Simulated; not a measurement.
# C2H9BO: single-point calculation

System: C2H9BO.
Method: RKS PBE0-D4/def2-TZVPP.

The geometry is the reactant side of a reaction. The reaction was set up to form B1–C7 and O2–H6 and to break B1–O2 and H6–C7 (atoms counted from 1 in the order of the input); sticks are drawn by distance alone. The geometry comes from this level: PBE0-D4/def2-TZVP.

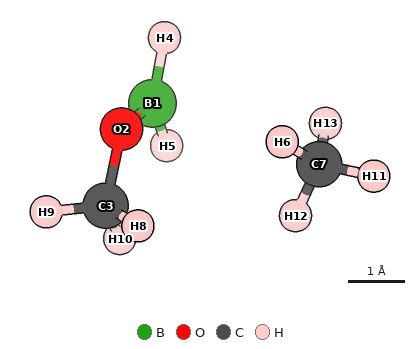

*The structure as given in the input (ball-and-stick view, seen at a tilt; atoms are numbered from 1 in the order of the input).*

**Results in brief**

- outcome: converged
- total energy: −4940.7765 eV
- mean-field energy: −4940.6410 eV
- dispersion energy: −0.1355 eV
- SCF solution under orbital rotations: stable
- HOMO: −8.58 eV
- LUMO: −0.29 eV
- hardware: 4 threads of Arm Neoverse V2, 23 GiB of memory available, shared host
- wall time: 1.6 s (CPU time 5.6 s)
- peak memory: 0.47 GiB

**Input file**
```yaml
crystal:
  periodic: [false, false, false]
  atoms:
    - {symbol: B, position_ang: [-1.599358, -0.392016, 0.310815]}
    - {symbol: O, position_ang: [-0.675165, -0.615890, 1.253647]}
    - {symbol: C, position_ang: [0.387727, -1.527196, 1.063930]}
    - {symbol: H, position_ang: [-2.449490, 0.410686, 0.565583]}
    - {symbol: H, position_ang: [-1.557129, -0.988960, -0.733464]}
    - {symbol: H, position_ang: [0.813228, 1.726340, -0.018664]}
    - {symbol: C, position_ang: [0.777777, 1.678880, -1.106774]}
    - {symbol: H, position_ang: [1.333458, -0.985087, 1.126276]}
    - {symbol: H, position_ang: [0.358164, -2.273968, 1.859546]}
    - {symbol: H, position_ang: [0.315792, -2.023996, 0.092259]}
    - {symbol: H, position_ang: [1.441694, 2.433824, -1.526954]}
    - {symbol: H, position_ang: [1.094926, 0.691227, -1.441611]}
    - {symbol: H, position_ang: [-0.241524, 1.866056, -1.444591]}
basis:
  gaussian: {orbitals: def2-TZVPP}
hamiltonian: {xc: pbe0, dispersion: d4}
output: {orbitals: {seedname: orbitals}}
```

Run as:
```bash
dft run in.yaml --threads 4 --pin off --events-out ev --progress --plain --max-ram 9574MiB
```

**What the program printed**
```
Functional definition: PBE0
  name "PBE0"
  cite "Adamo & Barone, J. Chem. Phys. 110, 6158 (1999) doi:10.1063/1.478522"
  cite "Perdew, Burke & Ernzerhof, Phys. Rev. Lett. 77, 3865 (1996) doi:10.1103/PhysRevLett.77.3865"
  parent pbe
  parameter a = 0.25
  parameter kappa = 0.804
  parameter beta = 0.06672455060314922
  exchange = (1 - a)*pbe_x(kappa = kappa, mu = beta*pi^2/3) + a*exact_x
  correlation = pbe_c(beta = beta)
1211 factors; their error is unknown
mean field evaluation 1: about -4932.2897 eV, gradient 6.3e1 eV
mean field evaluation 2: about -4928.0316 eV, gradient 7.7e1 eV
mean field evaluation 4: about -4940.6320 eV, gradient 3.1e0 eV
mean field evaluation 8: about -4940.6501 eV, gradient 3.9e-2 eV
mean field evaluation 16: about -4940.6410 eV, gradient 6.2e-5 eV
mean field -4940.64098889 eV, -181.5652074549 hartree, gradient 6.2e-5 eV, S^2 0.000000; 0 other end points of the search recorded, 0 dependent functions left out
reference -4940.64102476 eV, -181.5652087730 hartree; 17, 17 occupied and 233, 233 virtual orbitals, 1211 factors
Total energy: -4940.77654655 eV, -181.5701891073 hartree
```

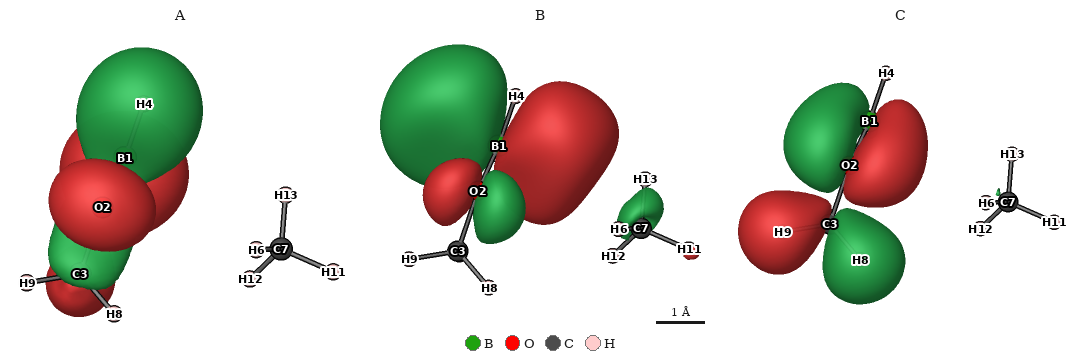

*Three frontier orbitals at ±0.08 Å⁻³ᐟ² (green and red are the two phases).*

C is the HOMO−1 (−9.32 eV). It lies mainly on O2 (50 %), C3 (20 %), B1 (10 %), H8 (10 %) and H9 (10 %). A is the HOMO (−8.58 eV). Its weight (Hirshfeld) is mainly on O2 (30 %), B1 (25 %), H5 (20 %) and H4 (15 %). B is the LUMO (−0.29 eV). By Hirshfeld shares it lies mainly on B1 (60 %), O2 (15 %), H4 (10 %) and H5 (10 %). The HOMO–LUMO gap is 8.29 eV between the orbital energies.

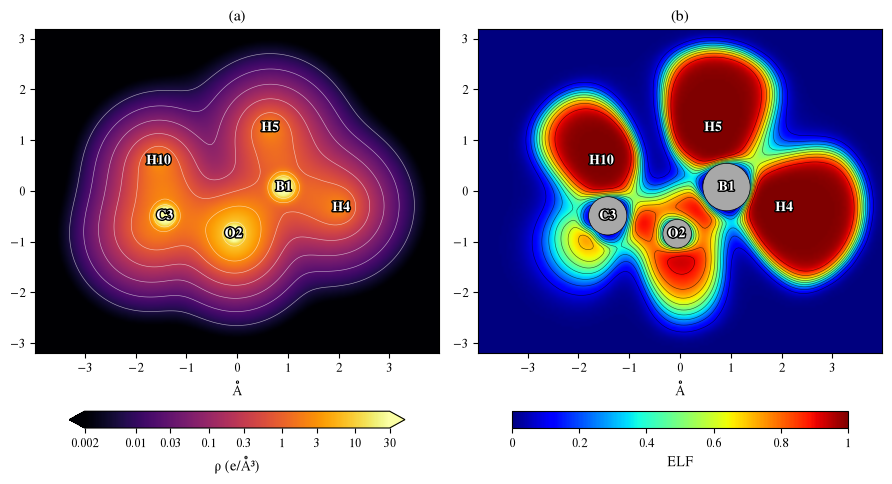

*(a) electron density; (b) ELF on the plane of atoms O2, C3 and H10. Grey discs, where drawn, cover atomic cores.*

B–O (1.34 Å): ρ at the midpoint is about 2.2 e/Å³; the ELF peaks at about 0.90 between the atoms (a shared but strongly polarised pair). C–O (1.41 Å): ρ is about 2 e/Å³ halfway, with its minimum of 1.7 e/Å³ about 0.5 Å from C; the ELF peaks at about 0.90 between the atoms, which marks a polar covalent bond. C–H (1.09 Å): ρ at the midpoint is about 2.1 e/Å³; the ELF climbs to about 1 towards the hydrogen, as it does in any bond to H (a covalent bond by its length). B–H (1.20 Å): ρ is about 1.3 e/Å³ halfway; the ELF climbs to about 1 towards the hydrogen; a covalent bond by its length.

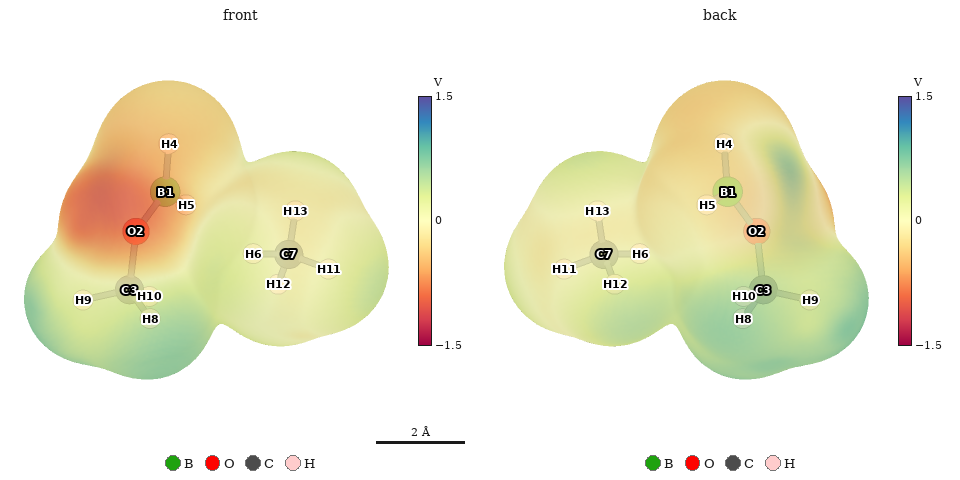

*The electrostatic potential painted on the density surface at 0.001 e/bohr³, seen at a tilt and from behind; red is negative and blue positive.*

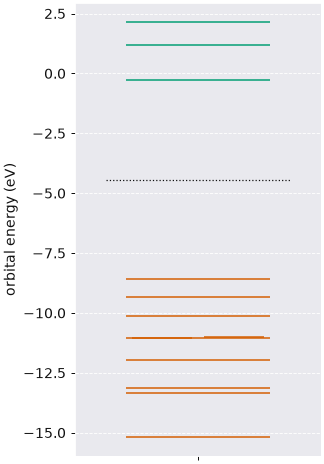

*Orbital energies near the frontier; the dotted line parts filled from empty levels, and levels within 0.02 eV of each other stand side by side.*

Highest filled −8.58 eV, lowest empty −0.29 eV, 8.29 eV apart.
